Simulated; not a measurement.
# AlN+ (doublet): one geometry, many settings

What do other methods and options give for AlN+ (doublet) at this geometry, and how long do they take?

Program: an electronic-structure code, Gaussian basis. Level of theory: the settings change from run to run. These are calculated values, not measurements.

23 further runs of the same task are left out: 8 that didn't finish, 15 set aside as unsound or not needed.

### 1 The geometry

The geometry is a PBE0/def2-TZVP stationary point (not a proven minimum) of the parent state, kept for this charge and spin.

2 atoms, charge 1, spin multiplicity 2.

Atoms are counted from 1 here; the program's logs count them from 0.

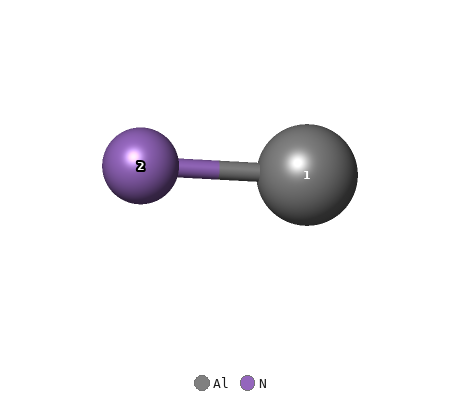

The structure; aluminium grey, nitrogen purple; atoms are numbered from 1 in the order of the file.

### 2 BCCD on ROHF/6-31G

File in.yaml:

```yaml
crystal:
  periodic: [false, false, false]
  atoms:
    - {symbol: Al, position_ang: [0.000000, 0.000000, 0.000000]}
    - {symbol: N, position_ang: [0.000000, 0.000000, 1.789283]}
basis:
  gaussian: {orbitals: 6-31G, fitting: {mean_field: def2-universal-jkfit}}
total_charge: 1
magnetization: {spin_polarized: false, initial_magnetization: 1}
correlation: {method: bccd, electrons: outside_noble_gas}
accuracy: high
```

The run is started by

```console
$ dft run in.yaml --threads 1 --pin off --events-out ev --progress --plain --max-ram 2393MiB
```

The program printed (excerpt; [...] marks lines left out):

```text
Functional definition: HF
  name "HF"
  cite "Fock, Z. Phys. 61, 126 (1930) doi:10.1007/BF01340294"
  parent pbe
[...]
205 factors; integrals over basis functions are off by at most 1.2e-3 eV
[...]
mean field -8050.73250256 eV, -295.8589624867 hartree, gradient 3.3e-8 eV, S^2 0.750000; 16 other end points of the search recorded, 0 dependent functions left out
[...]
determinant -8050.73250256 eV, -295.8589624867 hartree, with singles and doubles -8055.02297426 eV, -296.0166344134 hartree
determinant -8050.45964747 eV, -295.8489352469 hartree, with singles and doubles -8053.56064184 eV, -295.9628946881 hartree
determinant -8049.17010012 eV, -295.8015452559 hartree, with singles and doubles -8051.89303288 eV, -295.9016111893 hartree
determinant -8047.89894597 eV, -295.7548312025 hartree, with singles and doubles -8051.66072112 eV, -295.8930738896 hartree
determinant -8045.52878723 eV, -295.6677294753 hartree, with singles and doubles -8049.00593731 eV, -295.7955123840 hartree
unrestricted determinant -8052.91269171 eV, -295.9390829602 hartree, S^2 1.7666
6 core orbitals not correlated: weight in the atoms' cores, before any rotation towards them, 1.000 or more for the frozen orbitals, at most 0.000 for the correlated occupied ones
reference -8050.73250256 eV, -295.8589624867 hartree; 4, 3 occupied and 12, 13 virtual orbitals, 205 factors
second order -3.09269596 eV of doubles, -0.01925817 eV of singles
cycle   1  -3.97785301 eV  change    3.1e-1 eV  update   8.4e-2
[...]
cycle  35  -4.22990209 eV  change   8.3e-10 eV  update  5.6e-10
WARN: the results are in doubt because among natural orbitals full CI differs from the method by -0.302 eV
Total energy: -8054.96240465 eV, -296.0144085212 hartree
In doubt: among natural orbitals full CI differs from the method by -0.302 eV
```

It took 3.4 s on 1 thread of Intel Xeon Platinum 8259CL at 2.50GHz, shared host.

From the report: correlation -4.2299 eV; largest double amplitude 0.22. Mind the lines of doubt at the end of the log.

### 3 CASCI(7,6)/6-31G

File in.yaml:

```yaml
crystal:
  periodic: [false, false, false]
  atoms:
    - {symbol: Al, position_ang: [0.000000, 0.000000, 0.000000]}
    - {symbol: N, position_ang: [0.000000, 0.000000, 1.789283]}
basis:
  gaussian: {orbitals: 6-31G}
total_charge: 1
magnetization: {spin_polarized: false, initial_magnetization: 1}
correlation: {active_space: {window: {electrons: 7, orbitals: 6}, fixed_orbitals: true, states: [{multiplicity: 2, weights: [0.5, 1]}, {multiplicity: 4, weights: [1]}], root: 0}}
accuracy: high
scf: {lower_state_search: light}
output: {forces: true}
```

Launched as before.

The program printed (excerpt; [...] marks lines left out):

```text
Functional definition: HF
  name "HF"
  cite "Fock, Z. Phys. 61, 126 (1930) doi:10.1007/BF01340294"
  parent pbe
[...]
475 factors; integrals over basis functions are off by at most 2.3e-9 eV
[...]
mean field -8050.73292860 eV, -295.8589781434 hartree, gradient 4.4e-8 eV, S^2 0.750000; 15 other end points of the search recorded, 0 dependent functions left out
reference -8050.73292860 eV, -295.8589781434 hartree; 10, 9 occupied and 12, 13 virtual orbitals, 475 factors
state -8052.43596293 eV, -295.9215635005 hartree
state -8052.22939028 eV, -295.9139720959 hartree
state -8052.75000761 eV, -295.9331044297 hartree
[...]
Total energy: -8052.43596293 eV, -295.9215635005 hartree
Atom 0 at     0.000000     0.000000     0.000000 Å, force    -0.000000     0.000000    -1.291964 eV/Å
Atom 1 at     0.000000     0.000000     1.789283 Å, force     0.000000    -0.000000     1.291964 eV/Å
Dipole moment:    -0.000000     0.000000    -1.014234 e Å
```

Run time: 1.5 s. Hardware: 1 thread of Intel Xeon Platinum 8259CL at 2.50GHz, shared host.

From the report: 76 determinants; active occupations (of the averaged states) 2.00, 1.91, 1.18, 1.00, 0.88, 0.03.

### 4 HF/def2-mTZVP

File in.yaml:

```yaml
crystal:
  periodic: [false, false, false]
  atoms:
    - {symbol: Al, position_ang: [0.000000, 0.000000, 0.000000]}
    - {symbol: N, position_ang: [0.000000, 0.000000, 1.789283]}
basis:
  gaussian: {orbitals: def2-mTZVP}
total_charge: 1
magnetization: {spin_polarized: false, initial_magnetization: 1}
hamiltonian: {xc: hf}
accuracy: high
output: {orbitals: {seedname: orbitals}}
```

Same command.

The program printed (excerpt; [...] marks lines left out):

```text
Functional definition: HF
  name "HF"
  cite "Fock, Z. Phys. 61, 126 (1930) doi:10.1007/BF01340294"
  parent pbe
[...]
651 factors; integrals over basis functions are off by at most 3.7e-9 eV
[...]
mean field -8052.34088056 eV, -295.9180692880 hartree, gradient 3.1e-8 eV, S^2 0.750000; 1 other end points of the search recorded, 0 dependent functions left out
reference -8052.34088056 eV, -295.9180692880 hartree; 10, 9 occupied and 31, 32 virtual orbitals, 651 factors
Total energy: -8052.34088056 eV, -295.9180692880 hartree
```

It took 1.1 s on 1 thread of Intel Xeon Platinum 8259CL at 2.50GHz, shared host.

### 5 CASSCF(3,5)/def2-SVP

File in.yaml:

```yaml
crystal:
  periodic: [false, false, false]
  atoms:
    - {symbol: Al, position_ang: [0.000000, 0.000000, 0.000000]}
    - {symbol: N, position_ang: [0.000000, 0.000000, 1.789283]}
basis:
  gaussian: {orbitals: def2-SVP}
total_charge: 1
magnetization: {spin_polarized: false, initial_magnetization: 1}
correlation: {active_space: {window: {electrons: 3, orbitals: 5}}}
scf: {lower_state_search: full}
```

Launched as before.

The program printed (excerpt; [...] marks lines left out):

```text
Functional definition: HF
  name "HF"
  cite "Fock, Z. Phys. 61, 126 (1930) doi:10.1007/BF01340294"
  parent pbe
[...]
298 factors; integrals over basis functions are off by at most 6.9e-4 eV
[...]
mean field -8048.31349624 eV, -295.7700656438 hartree, gradient 1.7e-6 eV, S^2 0.750000; 15 other end points of the search recorded, 0 dependent functions left out
reference -8048.31349624 eV, -295.7700656438 hartree; 10, 9 occupied and 22, 23 virtual orbitals, 298 factors
state -8050.69438373 eV, -295.8575616454 hartree
Total energy: -8050.69438373 eV, -295.8575616454 hartree
```

It took 2.3 s on 1 thread of Intel Xeon Platinum 8259CL at 2.50GHz, shared host.

From the report: 50 determinants; active occupations 1.00, 1.00, 1.00, 0.00, 0.00.

### 6 BCCD(T) on UHF/6-31G

File in.yaml:

```yaml
crystal:
  periodic: [false, false, false]
  atoms:
    - {symbol: Al, position_ang: [0.000000, 0.000000, 0.000000]}
    - {symbol: N, position_ang: [0.000000, 0.000000, 1.789283]}
basis:
  gaussian: {orbitals: 6-31G}
total_charge: 1
magnetization: {spin_polarized: true, initial_magnetization: 1}
correlation: {method: bccd_t, electrons: valence}
```

Same command.

The program printed (excerpt; [...] marks lines left out):

```text
Functional definition: HF
  name "HF"
  cite "Fock, Z. Phys. 61, 126 (1930) doi:10.1007/BF01340294"
  parent pbe
[...]
270 factors; integrals over basis functions are off by at most 1.1e-4 eV
[...]
mean field -8052.91302070 eV, -295.9390950501 hartree, gradient 1.2e-6 eV, S^2 1.766589; 19 other end points of the search recorded, 0 dependent functions left out
determinant -8052.91302070 eV, -295.9390950501 hartree, with singles and doubles -8055.27985411 eV, -296.0260745739 hartree
determinant -8052.41679578 eV, -295.9208591208 hartree, with singles and doubles -8054.94345426 eV, -296.0137121074 hartree
determinant -8052.25794545 eV, -295.9150214789 hartree, with singles and doubles -8055.01381253 eV, -296.0162977260 hartree
determinant -8051.94033211 eV, -295.9033494037 hartree, with singles and doubles -8055.15610816 eV, -296.0215269939 hartree
determinant -8051.36987180 eV, -295.8823853742 hartree, with singles and doubles -8054.39233987 eV, -295.9934590270 hartree
[...]
determinant -8051.94033211 eV, -295.9033494037 hartree, with singles and doubles -8055.32577431 eV, -296.0277621099 hartree
determinant -8050.72774865 eV, -295.8587877836 hartree, with singles and doubles -8055.01873693 eV, -296.0164786944 hartree
6 core orbitals not correlated: weight in the atoms' cores, before any rotation towards them, 1.000 or more for the frozen orbitals, at most 0.000 for the correlated occupied ones
reference -8052.25794545 eV, -295.9150214789 hartree; 4, 3 occupied and 12, 13 virtual orbitals, 270 factors
second order -1.89381181 eV of doubles, -0.00000000 eV of singles
cycle   1  -3.07331303 eV  change    2.2e-3 eV  update   1.7e-2
[...]
cycle  24  -3.08583345 eV  change    2.8e-6 eV  update   4.2e-7
perturbative correction -0.44477203 eV, -0.0163450707 hartree
WARN: in the space of 8 natural orbitals, full CI finds another state of this spin 0.303 eV below this run's state, or below the method's energy where it doesn't find this run's state
WARN: the results are in doubt because among natural orbitals full CI differs from the method by +0.930 eV
Total energy: -8055.78855094 eV, -296.0447688374 hartree
In doubt: among natural orbitals full CI differs from the method by +0.930 eV
```

Run time: 4.5 s. Hardware: 1 thread of Intel Xeon Platinum 8259CL at 2.50GHz, shared host.

From the report: ⟨S²⟩ of the determinant 1.786 (pure doublet: 0.75); correlation -3.5306 eV; largest double amplitude 0.34. The determinant is far from a pure spin state, so its energy mixes those of several spin states (harmless only where they are near-degenerate, as at dissociation). The program marks this result as in doubt; its last lines say why.

[end of part 1 of 2]
